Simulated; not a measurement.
# Direct or indirect: Mg2Ge (Fm-3m)

Space group Fm-3m (No. 225). a = 6.378 Å, b = 6.378 Å, c = 6.378 Å, α = 90.00°, β = 90.00°, γ = 90.00°
```
atom  site  symmetry       x       y       z
  Ge    4a      m-3m  0.0000  0.0000  0.0000
  Mg    8c      -43m  0.2500  0.2500  0.7500
```

Method: PBE, independent particles, without spin-orbit coupling, line width 0.2 eV (Gaussian). The band structure gives a fundamental gap of 0.14 eV. The spectrum of vertical transitions near the edge:

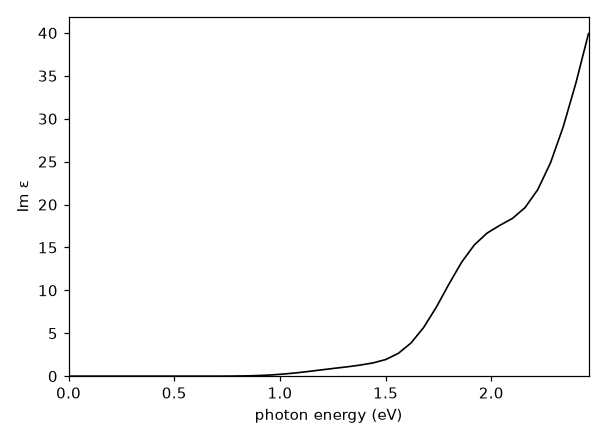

**Question.** Is the gap direct or indirect, and about where do vertical transitions set in?

**Answer.** Indirect, by the band path, whose least direct gap is 1.06 eV. The curves fit this: they stay near zero above 0.14 eV and rise only from about 1.1 eV, though a forbidden direct transition would look alike. Lines are broadened by 0.2 eV, which spreads the edge, and phonons, which would give weak absorption from the fundamental gap up, are left out.

Wall times of the underlying runs (PBE, Mg2Ge, 3 atoms, cutoff 420 eV), all on 2 threads of Intel Xeon 6975P-C (Granite Rapids), shared host:

| run | k-mesh | dense mesh | wall time |
| --- | --- | --- | --- |
| SCF and bands | 6×6×6 | – | 1.2 s |
| SCF and optical response | 8×8×8 | 11×11×11 | 20 s |

[Logs are printed without paths, hosts, clocks, repeated set-up lines and the standing remarks that a program may print on its own settings, such as how far it seeks lower states.]
